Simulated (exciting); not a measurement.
# X-ray absorption near the F K edge of CaClF, electron and core hole interacting

CaClF (space group P4/nmm, No. 129), with a = 3.894 Å and c = 6.818 Å. The absorbing F atom has four Ca at 2.36 Å as nearest neighbours. The all-electron program exciting solved the Bethe–Salpeter equation for the F K edge on LDA bands, with 46 empty bands on 4 × 4 × 2 k-points and a Lorentzian half width of 0.45 eV. One curve leaves out the interaction between the excited electron and the core hole.

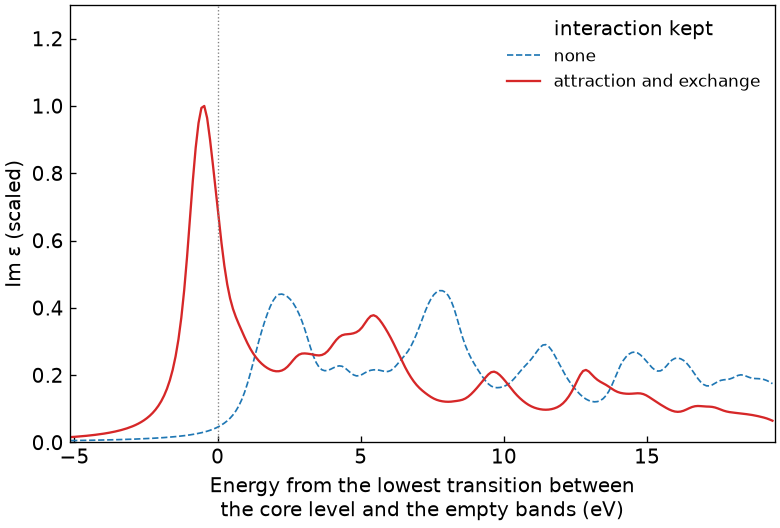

In the range drawn the curve without any interaction is highest at 2.2 and 7.8 eV, the one with the full interaction at −0.5 eV. Of the absorption drawn, the part below 3 eV rises from 19 to 44 %: the attraction between the electron and the hole moves weight down. The maximum at −0.5 eV lies under the onset: there the electron is bound to the core hole. On 32 k-points such energies aren't converged. Fine structure above the first lines is partly a ripple of the mesh.

Unless a measurement is named, the values are calculated.

Wall times in the study that this comes from, which may hold more runs than are used here (exciting, LDA, LAPW, CaClF, 6 atoms), on shared hosts:

| run | k-mesh | empty bands | hardware | runs | wall time |
| --- | --- | --- | --- | --- | --- |
| SCF | 4×4×3 | – | 2 MPI ranks of Arm Neoverse V1 | 2 | 75 to 90 s each |
| core-level BSE | 4×4×2 | 46 | 2 MPI ranks of Arm Neoverse V1 | 1 | 29 min |
| independent-particle core spectrum, from stored matrix elements | 4×4×2 | 46 | 2 threads of Arm Neoverse V1 | 1 | 1.5 s |

Each time is that of one step. Some steps read the files of earlier runs, which need not all be listed here.
